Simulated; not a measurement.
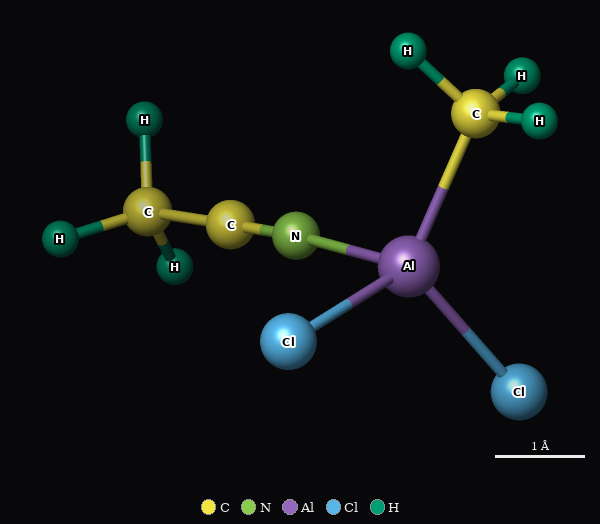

**Figure 1.** The starting structure (ball-and-stick view, seen at a tilt). Sticks mark near contacts. Bond lengths as drawn: Al–C 1.94 Å, Al–Cl 2.13 Å, Al–N 2.00 Å, C–C 1.44 Å, C–H 1.09 Å and C–N 1.14 Å.

**Run report: C3H6AlCl2N, molecular dynamics (part 1 of 3)**

The run: molecular dynamics of C3H6AlCl2N, SMILES CC#[N+][Al-]([CH3])([Cl])[Cl]. Method and program: UKS r2SCAN/def2-SVP.

The geometry comes from this level: PBE0-D4/def2-TZVP.

The input:
```yaml
crystal:
  periodic: [false, false, false]
  atoms:
    - {symbol: C, position_ang: [1.238420, -0.124107, 2.712376]}
    - {symbol: C, position_ang: [0.673083, 0.120532, 1.410834]}
    - {symbol: N, position_ang: [0.226535, 0.323874, 0.379437]}
    - {symbol: Al, position_ang: [-0.529098, 0.806861, -1.412852]}
    - {symbol: C, position_ang: [-1.137422, -0.874759, -2.169581]}
    - {symbol: Cl, position_ang: [-2.007164, 2.202572, -0.772740]}
    - {symbol: Cl, position_ang: [1.205807, 1.709429, -2.260149]}
    - {symbol: H, position_ang: [1.197992, -1.191063, 2.936848]}
    - {symbol: H, position_ang: [2.277007, 0.210653, 2.725320]}
    - {symbol: H, position_ang: [0.670621, 0.426968, 3.463913]}
    - {symbol: H, position_ang: [-1.568275, -0.716572, -3.162608]}
    - {symbol: H, position_ang: [-1.911082, -1.340661, -1.552115]}
    - {symbol: H, position_ang: [-0.316025, -1.588327, -2.283783]}
basis:
  gaussian: {orbitals: def2-SVP}
magnetization: {spin_polarized: true, initial_magnetization: 0}
hamiltonian: {xc: {name: r2SCAN}}
md: {timestep: 2 fs, n_steps: 30, ensemble: nvt_nose_hoover, temperature: 300, initial_velocities: maxwell_boltzmann, seed: 938}
```

Machine: 4 threads of Arm Neoverse V2, 23 GiB of memory available, shared host.

Launched with:
```bash
dft run in.yaml --threads 4 --pin off --events-out ev --progress --plain --max-ram 11315MiB
```

Log:
```
Functional definition: r2SCAN
  name "r2SCAN"
  cite "Furness, Kaplan, Ning, Perdew & Sun, J. Phys. Chem. Lett. 11, 8208 (2020) doi:10.1021/acs.jpclett.0c02405"
  cite "Furness, Kaplan, Ning, Perdew & Sun, J. Phys. Chem. Lett. 11, 9248 (2020) doi:10.1021/acs.jpclett.0c03077"
  parent r2scan
  parameter k0 = 0.174
  parameter k1 = 0.065
  parameter a1 = 4.9479
  exchange = r2scan_x(k0 = k0, k1 = k1, a1 = a1)
  correlation = r2scan_c
1577 factors; their error is unknown
mean field evaluation 1: about -36316.3527 eV, gradient 4.9e1 eV
mean field evaluation 2: about -36304.1087 eV, gradient 6.7e1 eV
mean field evaluation 4: about -36327.3308 eV, gradient 4.7e0 eV
mean field evaluation 8: about -36327.4429 eV, gradient 3.1e-1 eV
mean field evaluation 16: about -36327.3668 eV, gradient 5.1e-4 eV
mean field -36327.36683339 eV, -1335.0061075533 hartree, gradient 5.9e-5 eV, S^2 0.000000; 0 other end points of the search recorded, 0 dependent functions left out
the calculation of the forces begins
reference -36327.36684743 eV, -1335.0061080693 hartree; 39, 39 occupied and 101, 101 virtual orbitals, 1577 factors
md step     0: t =     0.00 fs  T =   300.0 K  F+E_penalty+E_count = -36327.36683339 eV  E_kin = 0.426558 eV  conserved = -36326.94027539 eV  (35 SCF iters)
these checks for a lower state are left out or cut short: starts, cluster_reference, orbital_swaps, neighbouring_geometries, increment
1577 factors; their error is unknown
mean field -36327.23942690 eV, -1335.0014254514 hartree, gradient 8.5e-6 eV, S^2 0.000000; 0 other end points of the search recorded, 0 dependent functions left out
the calculation of the forces begins
reference -36327.23944100 eV, -1335.0014259693 hartree; 39, 39 occupied and 101, 101 virtual orbitals, 1577 factors
md step     1: t =     2.00 fs  T =   241.2 K  F+E_penalty+E_count = -36327.23942690 eV  E_kin = 0.342944 eV  conserved = -36326.89648923 eV  (37 SCF iters)
[... from here on the SCF iterations and repeated set-up lines of each step are left out, up to the last step ...]
md step     2: t =     4.00 fs  T =   216.6 K  F+E_penalty+E_count = -36327.21663129 eV  E_kin = 0.307973 eV  conserved = -36326.90871811 eV  (37 SCF iters)
md step     3: t =     6.00 fs  T =   204.2 K  F+E_penalty+E_count = -36327.21415943 eV  E_kin = 0.290295 eV  conserved = -36326.92403867 eV  (37 SCF iters)
md step     4: t =     8.00 fs  T =   139.0 K  F+E_penalty+E_count = -36327.07910390 eV  E_kin = 0.197603 eV  conserved = -36326.88183110 eV  (38 SCF iters)
md step     5: t =    10.00 fs  T =   185.7 K  F+E_penalty+E_count = -36327.19903847 eV  E_kin = 0.264026 eV  conserved = -36326.93558806 eV  (36 SCF iters)
md step     6: t =    12.00 fs  T =   137.2 K  F+E_penalty+E_count = -36327.08716779 eV  E_kin = 0.195041 eV  conserved = -36326.89301875 eV  (37 SCF iters)
md step     7: t =    14.00 fs  T =   158.3 K  F+E_penalty+E_count = -36327.13420563 eV  E_kin = 0.225026 eV  conserved = -36326.91045221 eV  (37 SCF iters)
md step     8: t =    16.00 fs  T =   192.6 K  F+E_penalty+E_count = -36327.19757129 eV  E_kin = 0.273820 eV  conserved = -36326.92557038 eV  (37 SCF iters)
md step     9: t =    18.00 fs  T =   148.6 K  F+E_penalty+E_count = -36327.09408978 eV  E_kin = 0.211248 eV  conserved = -36326.88526550 eV  (37 SCF iters)
md step    10: t =    20.00 fs  T =   213.0 K  F+E_penalty+E_count = -36327.23399137 eV  E_kin = 0.302905 eV  conserved = -36326.93425379 eV  (37 SCF iters)
md step    11: t =    22.00 fs  T =   193.3 K  F+E_penalty+E_count = -36327.16980151 eV  E_kin = 0.274891 eV  conserved = -36326.89898786 eV  (36 SCF iters)
md step    12: t =    24.00 fs  T =   199.2 K  F+E_penalty+E_count = -36327.19214951 eV  E_kin = 0.283254 eV  conserved = -36326.91393370 eV  (38 SCF iters)
md step    13: t =    26.00 fs  T =   212.1 K  F+E_penalty+E_count = -36327.21634832 eV  E_kin = 0.301600 eV  conserved = -36326.92087672 eV  (36 SCF iters)
md step    14: t =    28.00 fs  T =   175.3 K  F+E_penalty+E_count = -36327.13684255 eV  E_kin = 0.249319 eV  conserved = -36326.89475018 eV  (37 SCF iters)
md step    15: t =    30.00 fs  T =   202.4 K  F+E_penalty+E_count = -36327.21291800 eV  E_kin = 0.287739 eV  conserved = -36326.93356815 eV  (37 SCF iters)
md step    16: t =    32.00 fs  T =   141.2 K  F+E_penalty+E_count = -36327.08681199 eV  E_kin = 0.200747 eV  conserved = -36326.89558374 eV  (35 SCF iters)
md step    17: t =    34.00 fs  T =   142.6 K  F+E_penalty+E_count = -36327.10837342 eV  E_kin = 0.202720 eV  conserved = -36326.91619539 eV  (38 SCF iters)
md step    18: t =    36.00 fs  T =   154.3 K  F+E_penalty+E_count = -36327.12961072 eV  E_kin = 0.219394 eV  conserved = -36326.92192392 eV  (37 SCF iters)
md step    19: t =    38.00 fs  T =   111.0 K  F+E_penalty+E_count = -36327.03944316 eV  E_kin = 0.157815 eV  conserved = -36326.89445641 eV  (36 SCF iters)
md step    20: t =    40.00 fs  T =   164.7 K  F+E_penalty+E_count = -36327.14936477 eV  E_kin = 0.234177 eV  conserved = -36326.92928708 eV  (37 SCF iters)
md step    21: t =    42.00 fs  T =   153.3 K  F+E_penalty+E_count = -36327.10693673 eV  E_kin = 0.217901 eV  conserved = -36326.90469316 eV  (37 SCF iters)
md step    22: t =    44.00 fs  T =   164.8 K  F+E_penalty+E_count = -36327.13425613 eV  E_kin = 0.234372 eV  conserved = -36326.91719773 eV  (38 SCF iters)
md step    23: t =    46.00 fs  T =   189.0 K  F+E_penalty+E_count = -36327.17048660 eV  E_kin = 0.268697 eV  conserved = -36326.92104845 eV  (37 SCF iters)
md step    24: t =    48.00 fs  T =   169.8 K  F+E_penalty+E_count = -36327.11975787 eV  E_kin = 0.241468 eV  conserved = -36326.89960999 eV  (37 SCF iters)
md step    25: t =    50.00 fs  T =   216.9 K  F+E_penalty+E_count = -36327.21761550 eV  E_kin = 0.308402 eV  conserved = -36326.93286303 eV  (35 SCF iters)
md step    26: t =    52.00 fs  T =   172.8 K  F+E_penalty+E_count = -36327.12179831 eV  E_kin = 0.245639 eV  conserved = -36326.90223585 eV  (35 SCF iters)
md step    27: t =    54.00 fs  T =   176.2 K  F+E_penalty+E_count = -36327.14509732 eV  E_kin = 0.250489 eV  conserved = -36326.92295268 eV  (36 SCF iters)
md step    28: t =    56.00 fs  T =   172.1 K  F+E_penalty+E_count = -36327.13801709 eV  E_kin = 0.244634 eV  conserved = -36326.92408729 eV  (37 SCF iters)
md step    29: t =    58.00 fs  T =   106.6 K  F+E_penalty+E_count = -36327.01837260 eV  E_kin = 0.151504 eV  conserved = -36326.89953772 eV  (38 SCF iters)
these checks for a lower state are left out or cut short: starts, cluster_reference, orbital_swaps, neighbouring_geometries, increment
1577 factors; their error is unknown
mean field -36327.08296678 eV, -1334.9956756478 hartree, gradient 1.0e-5 eV, S^2 0.000000; 0 other end points of the search recorded, 0 dependent functions left out
the calculation of the forces begins
reference -36327.08298077 eV, -1334.9956761621 hartree; 39, 39 occupied and 101, 101 virtual orbitals, 1577 factors
1577 factors; their error is unknown
mean field evaluation 256: about -36327.0632 eV, gradient 4.4e0 eV
mean field -36327.08296678 eV, -1334.9956756478 hartree, gradient 1.1e-5 eV, S^2 0.000000; 1 other end points of the search recorded, 0 dependent functions left out
the calculation of the forces begins
reference -36327.08298077 eV, -1334.9956761621 hartree; 39, 39 occupied and 101, 101 virtual orbitals, 1577 factors
md step    30: t =    60.00 fs  T =   134.6 K  F+E_penalty+E_count = -36327.08296678 eV  E_kin = 0.191381 eV  conserved = -36326.92605307 eV  (37 SCF iters)
```

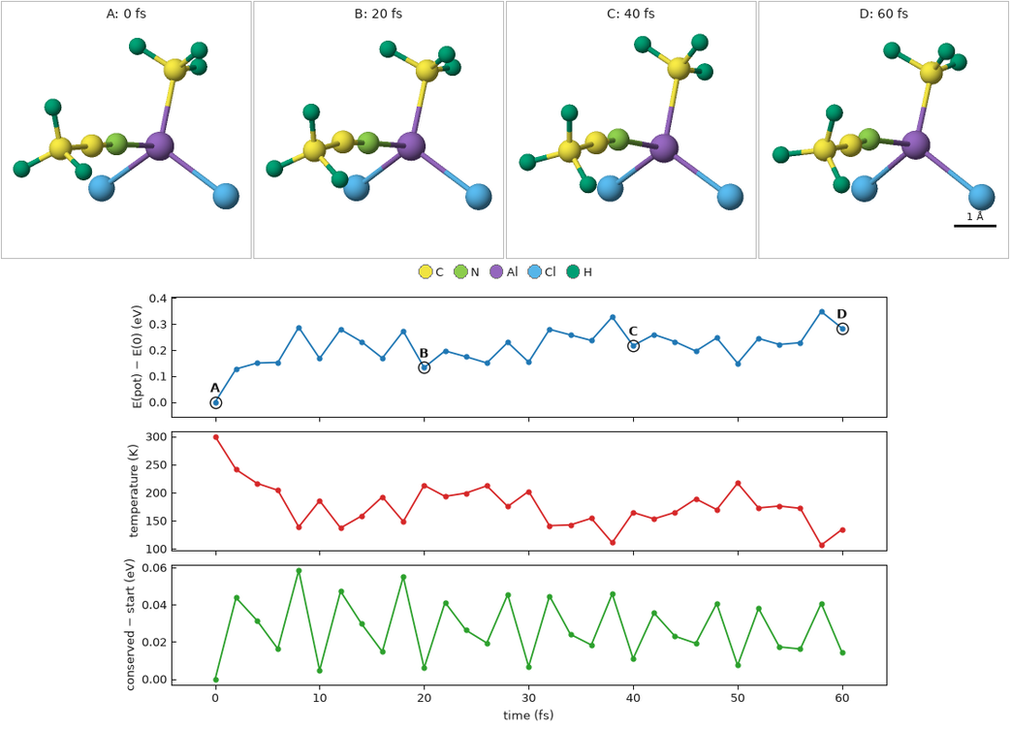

**Figure 2.** Frames of the molecular dynamics (ball-and-stick, seen at a tilt) above the curves, on which the letters mark them. The trajectory kept here has 31 frames over 60 fs. The temperature starts at 300 K, ranges from 107 to 300 K and averages 161 K over the second half. The potential energy ends 0.284 eV above its first value. The conserved quantity stays within 0.058 eV. After an unweighted best fit of the last frame on the first, the root-mean-square displacement is 0.26 Å, and H8 has moved furthest (0.48 Å).

```
Total energy: -36327.08298077 eV, -1334.9956761621 hartree
Atom 0 at     1.048703    -0.111730     2.884222 Å, force    -0.534219    -0.391296     0.141244 eV/Å
Atom 1 at     0.619025     0.081110     1.545528 Å, force    -0.164003    -0.032144    -2.695975 eV/Å
Atom 2 at     0.331607     0.175506     0.414368 Å, force     0.035627     0.277313     1.230248 eV/Å
Atom 3 at    -0.481194     0.770383    -1.406188 Å, force     0.616724     2.034899     0.171861 eV/Å
Atom 4 at    -1.065123    -0.801785    -2.190686 Å, force     0.679295    -2.077329    -0.697213 eV/Å
Atom 5 at    -1.955017     2.203647    -0.694327 Å, force     0.345933    -0.361779     0.037144 eV/Å
Atom 6 at     1.144926     1.777804    -2.470903 Å, force    -0.328523    -0.311042     0.531835 eV/Å
Atom 7 at     0.581441    -1.023146     3.261246 Å, force    -0.039525    -0.280680     0.241042 eV/Å
Atom 8 at     2.120429    -0.177400     2.961676 Å, force     0.830026    -0.099931    -0.078977 eV/Å
Atom 9 at     0.707288     0.721034     3.466938 Å, force    -0.302278     0.766426     0.715132 eV/Å
Atom 10 at    -1.617749    -0.816785    -3.138089 Å, force    -0.079182     0.323688    -0.066600 eV/Å
Atom 11 at    -1.649927    -1.367941    -1.476715 Å, force    -0.679137    -0.364346     0.488318 eV/Å
Atom 12 at    -0.183170    -1.486402    -2.358111 Å, force    -0.380739     0.516222    -0.018060 eV/Å
Dipole moment:     0.558806    -0.944098     1.826878 e Å
```

Trajectory as extended XYZ (Å, eV, eV/Å), 31 frames, from step=0 to step=30:
```
13
Properties=species:S:1:pos:R:3:forces:R:3 step=0 time_fs=0.0 energy=-36327.36683 temperature=300.0
C     1.2384   -0.1241    2.7124   -0.0819   0.0330  -0.1879
C     0.6731    0.1205    1.4108    0.6568  -0.3194   1.5243
N     0.2265    0.3239    0.3794   -0.6967   0.3177  -1.6096
Al   -0.5291    0.8069   -1.4129   -0.0376  -0.0760  -0.0557
C    -1.1374   -0.8748   -2.1696    0.1238   0.2785   0.1750
Cl   -2.0072    2.2026   -0.7727   -0.1246   0.1136   0.0578
Cl    1.2058    1.7094   -2.2601    0.1483   0.0717  -0.0684
H     1.1980   -1.1911    2.9368   -0.0011  -0.2960   0.0843
H     2.2770    0.2107    2.7253    0.2937   0.0879   0.0265
H     0.6706    0.4270    3.4639   -0.1450   0.1470   0.2281
H    -1.5683   -0.7166   -3.1626   -0.1275   0.0303  -0.2879
H    -1.9111   -1.3407   -1.5521   -0.2254  -0.1599   0.1583
H    -0.3160   -1.5883   -2.2838    0.2172  -0.2284  -0.0449
13
Properties=species:S:1:pos:R:3:forces:R:3 step=1 time_fs=2.0 energy=-36327.23943 temperature=241.2
C     1.2284   -0.1183    2.7241    0.6755  -1.1074   0.4084
C     0.6804    0.1043    1.4168   -0.3030   0.0884  -0.1627
N     0.2234    0.3243    0.3771    0.1105  -0.1193   0.0862
Al   -0.5254    0.7984   -1.4144   -0.0739   0.4900   0.0471
C    -1.1213   -0.8539   -2.1723   -2.8045  -0.0004   0.9645
Cl   -2.0075    2.2044   -0.7706   -0.0268   0.0144   0.0269
Cl    1.2019    1.7110   -2.2685    0.1601   0.0630  -0.0493
H     1.1985   -1.2224    2.9961   -0.0193   1.0680  -0.3428
H     2.2932    0.2058    2.7205   -0.3761  -0.0840   0.0892
H     0.6712    0.4452    3.4840   -0.0523   0.0914  -0.0087
H    -1.5886   -0.7580   -3.1658    0.0160   0.1844  -0.0407
H    -1.9498   -1.3452   -1.5121    1.2815   0.6664  -0.8950
H    -0.3371   -1.5473   -2.2834    1.4124  -1.3551  -0.1229
13
Properties=species:S:1:pos:R:3:forces:R:3 step=2 time_fs=4.0 energy=-36327.21663 temperature=216.6
C     1.2205   -0.1160    2.7370    0.8477  -0.9521   0.7124
C     0.6867    0.0884    1.4223   -1.0942   0.4754  -1.5179
N     0.2206    0.3243    0.3750    0.8031  -0.5258   1.5194
Al   -0.5219    0.7906   -1.4158   -0.0306   1.0457   0.1458
C    -1.1142   -0.8331   -2.1719   -2.0650  -1.5406   0.2611
Cl   -2.0079    2.2062   -0.7684    0.0582  -0.0761   0.0020
Cl    1.1981    1.7127   -2.2769    0.1638   0.0556  -0.0278
H     1.1982   -1.2128    3.0423   -0.0750   1.0628  -0.4474
H     2.2950    0.1978    2.7191   -0.5467  -0.0917   0.1471
H     0.6698    0.4668    3.5038    0.1080  -0.0583  -0.3370
H    -1.6082   -0.7924   -3.1706    0.2642   0.3036   0.2876
H    -1.9395   -1.3241   -1.5063    1.3172   0.6242  -0.8248
H    -0.3042   -1.5582   -2.2877    0.2494  -0.3227   0.0794
```

Timing: the run behind this (13 atoms in its input) needed 2.8 min of wall time on 4 threads of Arm Neoverse V2. The machine was shared, and the program was a development build.
